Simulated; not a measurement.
**CH₃ClF₂O₂W: molecular dynamics (part 1 of 2)**

- system: CH₃ClF₂O₂W, SMILES C[O][W](=[O])([F])([F])[Cl]
- method: RKS revPBE/def2-SVP

The geometry comes from this level: PBE0-D4/def2-TZVP.

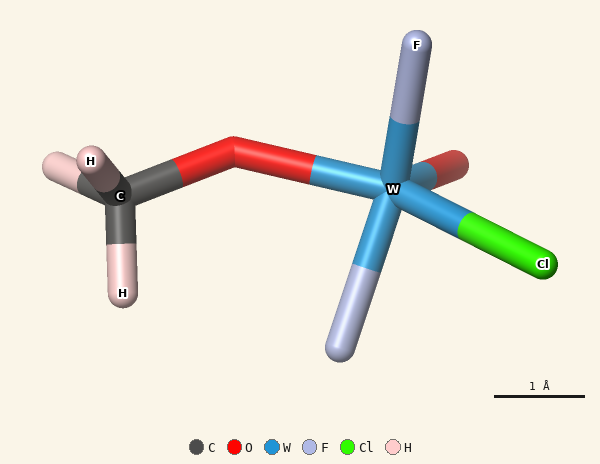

The input geometry (stick view, seen on its broad side). Sticks mark near contacts. Bond lengths as drawn: Cl–W 2.29 Å, C–H 1.09 Å, C–O 1.40 Å, F–W 1.86 to 1.88 Å and O–W 1.68 to 1.84 Å.

**Input**
```yaml
crystal:
  periodic: [false, false, false]
  atoms:
    - {symbol: C, position_ang: [0.320067, -1.740711, 0.014271]}
    - {symbol: O, position_ang: [-0.303584, -0.559366, 0.447446]}
    - {symbol: W, position_ang: [-0.353488, 1.248307, 0.088323]}
    - {symbol: O, position_ang: [-1.980323, 1.656409, 0.059775]}
    - {symbol: F, position_ang: [0.024354, 0.726768, -1.674242]}
    - {symbol: F, position_ang: [0.161567, 1.597816, 1.841410]}
    - {symbol: Cl, position_ang: [0.786311, 3.156812, -0.481055]}
    - {symbol: H, position_ang: [1.238705, -1.907440, 0.581607]}
    - {symbol: H, position_ang: [-0.364741, -2.574180, 0.176534]}
    - {symbol: H, position_ang: [0.554132, -1.655816, -1.051171]}
basis:
  gaussian: {orbitals: def2-SVP}
hamiltonian: {xc: {name: revPBE}}
md: {timestep: 0.5 fs, n_steps: 30, ensemble: nvt_langevin, temperature: 1500, initial_velocities: maxwell_boltzmann, friction: 0.01, seed: 770}
```

Command:
```bash
dft run in.yaml --threads 4 --pin off --events-out ev --progress --plain --max-ram 11315MiB
```

**The program's output**
```
Functional definition: revPBE
  name "revPBE"
  cite "Zhang & Yang, Phys. Rev. Lett. 80, 890 (1998) doi:10.1103/PhysRevLett.80.890"
  cite "Perdew, Burke & Ernzerhof, Phys. Rev. Lett. 77, 3865 (1996) doi:10.1103/PhysRevLett.77.3865"
  parameter kappa = 1.245
  parameter beta = 0.06672455060314922
  exchange = pbe_x(kappa = kappa, mu = beta*pi^2/3)
  correlation = pbe_c(beta = beta)
1416 factors; their error is unknown
mean field evaluation 1: about -24935.4536 eV, gradient 9.7e1 eV
mean field evaluation 2: about -24657.9375 eV, gradient 3.2e2 eV
mean field evaluation 4: about -24949.9176 eV, gradient 4.2e1 eV
mean field evaluation 8: about -24952.9827 eV, gradient 1.8e0 eV
mean field evaluation 16: about -24952.9162 eV, gradient 1.1e-2 eV
mean field -24952.91623307 eV, -917.0027578714 hartree, gradient 5.2e-5 eV, S^2 0.000000; 0 other end points of the search recorded, 0 dependent functions left out
the calculation of the forces begins
reference -24952.91631620 eV, -917.0027609261 hartree; 37, 37 occupied and 98, 98 virtual orbitals, 1416 factors
md step     0: t =     0.00 fs  T =  1350.0 K  F+E_penalty+E_count = -24952.91623307 eV  E_kin = 1.745010 eV  (34 SCF iters)
these checks for a lower state are left out or cut short: starts, cluster_reference, orbital_swaps, neighbouring_geometries, increment
1416 factors; their error is unknown
mean field -24952.85597470 eV, -917.0005434168 hartree, gradient 1.3e-5 eV, S^2 0.000000; 0 other end points of the search recorded, 0 dependent functions left out
the calculation of the forces begins
reference -24952.85605768 eV, -917.0005464664 hartree; 37, 37 occupied and 98, 98 virtual orbitals, 1416 factors
md step     1: t =     0.50 fs  T =  1247.4 K  F+E_penalty+E_count = -24952.85597470 eV  E_kin = 1.612343 eV  (35 SCF iters)
[... from here on the SCF iterations and repeated set-up lines of each step are left out, up to the last step ...]
md step     2: t =     1.00 fs  T =  1172.7 K  F+E_penalty+E_count = -24952.76991801 eV  E_kin = 1.515897 eV  (35 SCF iters)
md step     3: t =     1.50 fs  T =  1182.8 K  F+E_penalty+E_count = -24952.67244944 eV  E_kin = 1.528919 eV  (34 SCF iters)
md step     4: t =     2.00 fs  T =  1086.1 K  F+E_penalty+E_count = -24952.57817993 eV  E_kin = 1.403866 eV  (35 SCF iters)
md step     5: t =     2.50 fs  T =  1020.2 K  F+E_penalty+E_count = -24952.50019675 eV  E_kin = 1.318702 eV  (34 SCF iters)
md step     6: t =     3.00 fs  T =   993.5 K  F+E_penalty+E_count = -24952.44014810 eV  E_kin = 1.284160 eV  (35 SCF iters)
md step     7: t =     3.50 fs  T =   939.6 K  F+E_penalty+E_count = -24952.38694205 eV  E_kin = 1.214581 eV  (35 SCF iters)
md step     8: t =     4.00 fs  T =   895.9 K  F+E_penalty+E_count = -24952.33358068 eV  E_kin = 1.158072 eV  (36 SCF iters)
md step     9: t =     4.50 fs  T =   877.7 K  F+E_penalty+E_count = -24952.27827037 eV  E_kin = 1.134467 eV  (36 SCF iters)
md step    10: t =     5.00 fs  T =   881.5 K  F+E_penalty+E_count = -24952.21363434 eV  E_kin = 1.139452 eV  (36 SCF iters)
md step    11: t =     5.50 fs  T =   821.0 K  F+E_penalty+E_count = -24952.14086510 eV  E_kin = 1.061169 eV  (36 SCF iters)
md step    12: t =     6.00 fs  T =   829.6 K  F+E_penalty+E_count = -24952.06931148 eV  E_kin = 1.072309 eV  (34 SCF iters)
md step    13: t =     6.50 fs  T =   752.8 K  F+E_penalty+E_count = -24952.01467224 eV  E_kin = 0.973043 eV  (35 SCF iters)
md step    14: t =     7.00 fs  T =   760.4 K  F+E_penalty+E_count = -24951.98581228 eV  E_kin = 0.982840 eV  (35 SCF iters)
md step    15: t =     7.50 fs  T =   753.4 K  F+E_penalty+E_count = -24951.98203302 eV  E_kin = 0.973872 eV  (35 SCF iters)
md step    16: t =     8.00 fs  T =   801.5 K  F+E_penalty+E_count = -24952.00294200 eV  E_kin = 1.035968 eV  (35 SCF iters)
md step    17: t =     8.50 fs  T =   835.6 K  F+E_penalty+E_count = -24952.04825235 eV  E_kin = 1.080110 eV  (35 SCF iters)
md step    18: t =     9.00 fs  T =   943.1 K  F+E_penalty+E_count = -24952.11788641 eV  E_kin = 1.219028 eV  (36 SCF iters)
md step    19: t =     9.50 fs  T =  1023.8 K  F+E_penalty+E_count = -24952.20099627 eV  E_kin = 1.323314 eV  (37 SCF iters)
md step    20: t =    10.00 fs  T =  1075.7 K  F+E_penalty+E_count = -24952.28359828 eV  E_kin = 1.390495 eV  (34 SCF iters)
md step    21: t =    10.50 fs  T =  1012.2 K  F+E_penalty+E_count = -24952.35168645 eV  E_kin = 1.308421 eV  (35 SCF iters)
md step    22: t =    11.00 fs  T =  1060.5 K  F+E_penalty+E_count = -24952.40028751 eV  E_kin = 1.370809 eV  (35 SCF iters)
md step    23: t =    11.50 fs  T =  1084.3 K  F+E_penalty+E_count = -24952.42980408 eV  E_kin = 1.401601 eV  (35 SCF iters)
md step    24: t =    12.00 fs  T =  1095.9 K  F+E_penalty+E_count = -24952.43927294 eV  E_kin = 1.416625 eV  (35 SCF iters)
md step    25: t =    12.50 fs  T =  1107.9 K  F+E_penalty+E_count = -24952.43451611 eV  E_kin = 1.432110 eV  (35 SCF iters)
md step    26: t =    13.00 fs  T =  1095.4 K  F+E_penalty+E_count = -24952.42163843 eV  E_kin = 1.415937 eV  (36 SCF iters)
md step    27: t =    13.50 fs  T =  1064.5 K  F+E_penalty+E_count = -24952.40655374 eV  E_kin = 1.376029 eV  (36 SCF iters)
md step    28: t =    14.00 fs  T =  1129.5 K  F+E_penalty+E_count = -24952.39708654 eV  E_kin = 1.460054 eV  (35 SCF iters)
md step    29: t =    14.50 fs  T =  1076.0 K  F+E_penalty+E_count = -24952.38701221 eV  E_kin = 1.390785 eV  (35 SCF iters)
these checks for a lower state are left out or cut short: starts, cluster_reference, orbital_swaps, neighbouring_geometries, increment
1416 factors; their error is unknown
mean field evaluation 256: about -24952.3650 eV, gradient 7.1e-5 eV
mean field -24952.36502343 eV, -916.9825012904 hartree, gradient 2.0e-5 eV, S^2 0.000000; 0 other end points of the search recorded, 0 dependent functions left out
the calculation of the forces begins
reference -24952.36510659 eV, -916.9825043466 hartree; 37, 37 occupied and 98, 98 virtual orbitals, 1416 factors
1416 factors; their error is unknown
mean field -24952.36502343 eV, -916.9825012904 hartree, gradient 2.0e-5 eV, S^2 0.000000; 1 other end points of the search recorded, 0 dependent functions left out
the calculation of the forces begins
reference -24952.36510659 eV, -916.9825043466 hartree; 37, 37 occupied and 98, 98 virtual orbitals, 1416 factors
md step    30: t =    15.00 fs  T =  1059.2 K  F+E_penalty+E_count = -24952.36502343 eV  E_kin = 1.369130 eV  (37 SCF iters)
```

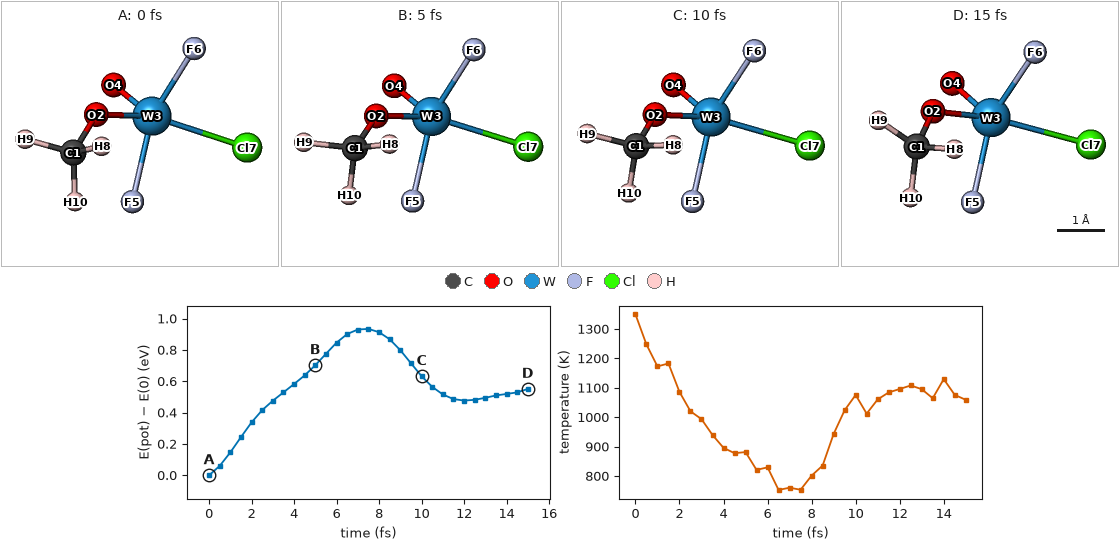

Frames of the molecular dynamics (ball-and-stick, seen at a tilt) above the curves, on which the letters mark them. The trajectory kept here has 31 frames over 15 fs. The temperature starts at 1350 K, ranges from 753 to 1350 K and averages 1014 K over the second half. The potential energy ends 0.551 eV above its first value. After an unweighted best fit of the last frame on the first, the root-mean-square displacement is 0.19 Å, and H9 has moved furthest (0.34 Å).

```
Total energy: -24952.36510659 eV, -916.9825043466 hartree
Atom 0 at     0.366076    -1.601405     0.169048 Å, force     1.948801    -0.779659    -0.658424 eV/Å
Atom 1 at    -0.407365    -0.516307     0.480042 Å, force    -0.421352    -1.718443     0.629589 eV/Å
Atom 2 at    -0.352259     1.211773     0.067455 Å, force    -4.271803     5.948667     0.250718 eV/Å
Atom 3 at    -2.086305     1.630981     0.039111 Å, force     3.327914    -0.772214     0.068258 eV/Å
Atom 4 at     0.081873     0.681721    -1.653211 Å, force     0.460541    -0.380120    -1.245968 eV/Å
Atom 5 at     0.233093     1.572404     1.816542 Å, force     0.188393     0.021707     0.361793 eV/Å
Atom 6 at     0.683018     3.307409    -0.458834 Å, force    -0.072966    -0.594068    -0.053452 eV/Å
Atom 7 at     1.419142    -1.533872     0.562908 Å, force    -0.326504     0.208859     0.165744 eV/Å
Atom 8 at    -0.119396    -2.400171     0.705070 Å, force    -0.207407    -1.520861    -0.228358 eV/Å
Atom 9 at     0.523990    -1.668758    -0.956920 Å, force    -0.625616    -0.413869     0.710099 eV/Å
Dipole moment:     0.370636    -0.982006     0.030278 e Å
```

**Trajectory as extended XYZ (Å, eV, eV/Å), 31 frames, from step=0 to step=30**
```
10
Properties=species:S:1:pos:R:3:forces:R:3 step=0 time_fs=0.0 energy=-24952.91623 temperature=1350.0
C     0.3201   -1.7407    0.0143   -0.1099   0.1119   0.1318
O    -0.3036   -0.5594    0.4474   -0.1811  -0.7926   0.2973
W    -0.3535    1.2483    0.0883    0.9254   0.3609  -0.0733
O    -1.9803    1.6564    0.0598   -1.7791   0.4313  -0.0318
F     0.0244    0.7268   -1.6742    0.1614  -0.2931  -0.8958
F     0.1616    1.5978    1.8414    0.2711   0.1749   0.9871
Cl    0.7863    3.1568   -0.4811    0.3740   0.6822  -0.1919
H     1.2387   -1.9074    0.5816    0.5398  -0.1494   0.2920
H    -0.3647   -2.5742    0.1765   -0.3508  -0.5253   0.0723
H     0.5541   -1.6558   -1.0512    0.1491  -0.0008  -0.5878
10
Properties=species:S:1:pos:R:3:forces:R:3 step=1 time_fs=0.5 energy=-24952.85597 temperature=1247.4
C     0.3201   -1.7343    0.0251   -0.1970   0.5450  -0.8914
O    -0.3018   -0.5566    0.4427   -0.4467  -0.7086   0.4937
W    -0.3538    1.2470    0.0881    1.2560   0.4686  -0.0347
O    -1.9756    1.6528    0.0579   -2.1267   0.5086  -0.0404
F     0.0270    0.7263   -1.6706    0.1862  -0.3112  -1.0101
F     0.1624    1.5956    1.8404    0.2839   0.1886   1.0235
Cl    0.7829    3.1616   -0.4814    0.3516   0.6469  -0.1791
H     1.2272   -1.8704    0.5808    1.1819  -0.3454   0.5820
H    -0.3431   -2.5692    0.1652   -0.7313  -0.9334   0.3027
H     0.5276   -1.6462   -1.0568    0.2420  -0.0591  -0.2462
10
Properties=species:S:1:pos:R:3:forces:R:3 step=2 time_fs=1.0 energy=-24952.76992 temperature=1172.7
C     0.3202   -1.7273    0.0359   -0.3914   0.7715  -1.8046
O    -0.3001   -0.5537    0.4380   -0.7061  -0.6209   0.6981
W    -0.3540    1.2457    0.0877    1.5655   0.6020   0.0063
O    -1.9713    1.6495    0.0562   -2.4515   0.5782  -0.0496
F     0.0293    0.7255   -1.6673    0.2106  -0.3269  -1.1176
F     0.1630    1.5934    1.8397    0.2950   0.1994   1.0497
Cl    0.7793    3.1666   -0.4817    0.3291   0.6082  -0.1663
H     1.2179   -1.8379    0.5815    1.7719  -0.4922   0.8335
H    -0.3259   -2.5668    0.1572   -0.9771  -1.2010   0.4815
H     0.5003   -1.6369   -1.0620    0.3541  -0.1183   0.0690
10
Properties=species:S:1:pos:R:3:forces:R:3 step=3 time_fs=1.5 energy=-24952.67245 temperature=1182.8
C     0.3204   -1.7200    0.0471   -0.5817   0.8135  -2.5783
O    -0.2983   -0.5507    0.4334   -0.9597  -0.5353   0.9101
W    -0.3543    1.2442    0.0872    1.8593   0.7591   0.0501
O    -1.9674    1.6460    0.0550   -2.7570   0.6416  -0.0604
F     0.0312    0.7246   -1.6646    0.2329  -0.3403  -1.2167
F     0.1636    1.5919    1.8390    0.3035   0.2053   1.0650
Cl    0.7756    3.1717   -0.4817    0.3056   0.5666  -0.1546
H     1.2127   -1.8088    0.5843    2.2218  -0.5940   0.9989
H    -0.3116   -2.5668    0.1501   -1.1133  -1.3441   0.6330
H     0.4720   -1.6285   -1.0663    0.4886  -0.1722   0.3528
10
Properties=species:S:1:pos:R:3:forces:R:3 step=4 time_fs=2.0 energy=-24952.57818 temperature=1086.1
C     0.3205   -1.7123    0.0579   -0.6294   0.6840  -3.1349
O    -0.2965   -0.5477    0.4286   -1.2147  -0.4385   1.1351
W    -0.3546    1.2428    0.0867    2.1337   0.9288   0.0926
O    -1.9639    1.6427    0.0540   -3.0451   0.6997  -0.0703
F     0.0327    0.7240   -1.6621    0.2555  -0.3544  -1.3139
F     0.1644    1.5907    1.8382    0.3119   0.2096   1.0802
Cl    0.7717    3.1769   -0.4817    0.2830   0.5256  -0.1438
H     1.2132   -1.7825    0.5895    2.4118  -0.6565   1.0144
H    -0.3000   -2.5688    0.1428   -1.1476  -1.3666   0.7590
H     0.4438   -1.6182   -1.0694    0.6407  -0.2316   0.5818
10
Properties=species:S:1:pos:R:3:forces:R:3 step=5 time_fs=2.5 energy=-24952.50020 temperature=1020.2
C     0.3199   -1.7044    0.0679   -0.5331   0.3684  -3.4635
O    -0.2948   -0.5448    0.4242   -1.4610  -0.3390   1.3616
W    -0.3550    1.2414    0.0862    2.3757   1.1190   0.1376
O    -1.9609    1.6398    0.0529   -3.3018   0.7492  -0.0771
F     0.0336    0.7235   -1.6597    0.2796  -0.3704  -1.4117
F     0.1659    1.5893    1.8372    0.3188   0.2130   1.0921
Cl    0.7677    3.1823   -0.4815    0.2609   0.4833  -0.1335
H     1.2192   -1.7589    0.5951    2.3479  -0.6887   0.8987
H    -0.2916   -2.5737    0.1386   -1.0648  -1.2339   0.8459
H     0.4182   -1.6067   -1.0708    0.7779  -0.3010   0.7500
10
Properties=species:S:1:pos:R:3:forces:R:3 step=6 time_fs=3.0 energy=-24952.44015 temperature=993.5
C     0.3186   -1.6963    0.0773   -0.3207  -0.1294  -3.5564
O    -0.2935   -0.5417    0.4204   -1.6960  -0.2508   1.5790
W    -0.3553    1.2401    0.0856    2.5979   1.3177   0.1776
O    -1.9582    1.6369    0.0519   -3.5350   0.7943  -0.0827
F     0.0347    0.7227   -1.6578    0.3006  -0.3828  -1.4935
F     0.1682    1.5879    1.8363    0.3222   0.2137   1.0951
Cl    0.7636    3.1877   -0.4810    0.2398   0.4422  -0.1256
H     1.2298   -1.7373    0.6006    2.0758  -0.7019   0.6841
H    -0.2846   -2.5833    0.1379   -0.8844  -0.9432   0.9094
H     0.3949   -1.5968   -1.0683    0.8998  -0.3598   0.8128
10
Properties=species:S:1:pos:R:3:forces:R:3 step=7 time_fs=3.5 energy=-24952.38694 temperature=939.6
C     0.3175   -1.6878    0.0857   -0.0878  -0.7461  -3.4767
O    -0.2930   -0.5385    0.4172   -1.9131  -0.1757   1.7854
W    -0.3554    1.2389    0.0849    2.7642   1.5232   0.2038
O    -1.9562    1.6336    0.0510   -3.7172   0.8299  -0.0874
F     0.0361    0.7216   -1.6563    0.3195  -0.3909  -1.5594
F     0.1705    1.5869    1.8352    0.3257   0.2134   1.0981
Cl    0.7595    3.1931   -0.4805    0.2212   0.4046  -0.1204
H     1.2427   -1.7165    0.6062    1.7158  -0.7095   0.4365
H    -0.2782   -2.5958    0.1392   -0.6490  -0.5490   0.9629
H     0.3723   -1.5891   -1.0615    1.0207  -0.3998   0.7573
10
Properties=species:S:1:pos:R:3:forces:R:3 step=8 time_fs=4.0 energy=-24952.33358 temperature=895.9
C     0.3167   -1.6791    0.0929    0.1397  -1.4171  -3.3076
O    -0.2939   -0.5354    0.4143   -2.0986  -0.1187   1.9791
W    -0.3552    1.2378    0.0841    2.8532   1.7457   0.2205
O    -1.9549    1.6305    0.0501   -3.8298   0.8509  -0.0904
F     0.0374    0.7204   -1.6549    0.3395  -0.3989  -1.6203
F     0.1728    1.5863    1.8339    0.3316   0.2118   1.1048
Cl    0.7553    3.1987   -0.4800    0.2036   0.3655  -0.1157
H     1.2573   -1.6972    0.6116    1.3022  -0.7158   0.1803
H    -0.2742   -2.6100    0.1409   -0.3753  -0.0912   1.0050
H     0.3512   -1.5821   -1.0529    1.1340  -0.4322   0.6443
10
Properties=species:S:1:pos:R:3:forces:R:3 step=9 time_fs=4.5 energy=-24952.27827 temperature=877.7
C     0.3161   -1.6705    0.0990    0.4233  -2.1167  -2.9922
O    -0.2958   -0.5329    0.4119   -2.2626  -0.0661   2.1666
W    -0.3551    1.2366    0.0834    2.8821   1.9795   0.2255
O    -1.9545    1.6280    0.0492   -3.8797   0.8575  -0.0917
F     0.0388    0.7192   -1.6539    0.3575  -0.4052  -1.6681
F     0.1751    1.5858    1.8324    0.3377   0.2084   1.1112
Cl    0.7512    3.2043   -0.4796    0.1849   0.3216  -0.1105
H     1.2745   -1.6801    0.6178    0.8078  -0.7152  -0.0985
H    -0.2718   -2.6263    0.1441   -0.0888   0.4023   1.0291
H     0.3323   -1.5748   -1.0406    1.2377  -0.4660   0.4286
```

Cost: the run behind this (10 atoms in its input) took 54 s on 4 threads of Arm Neoverse V2. The host was shared, so the time is rough. The program was a development build.
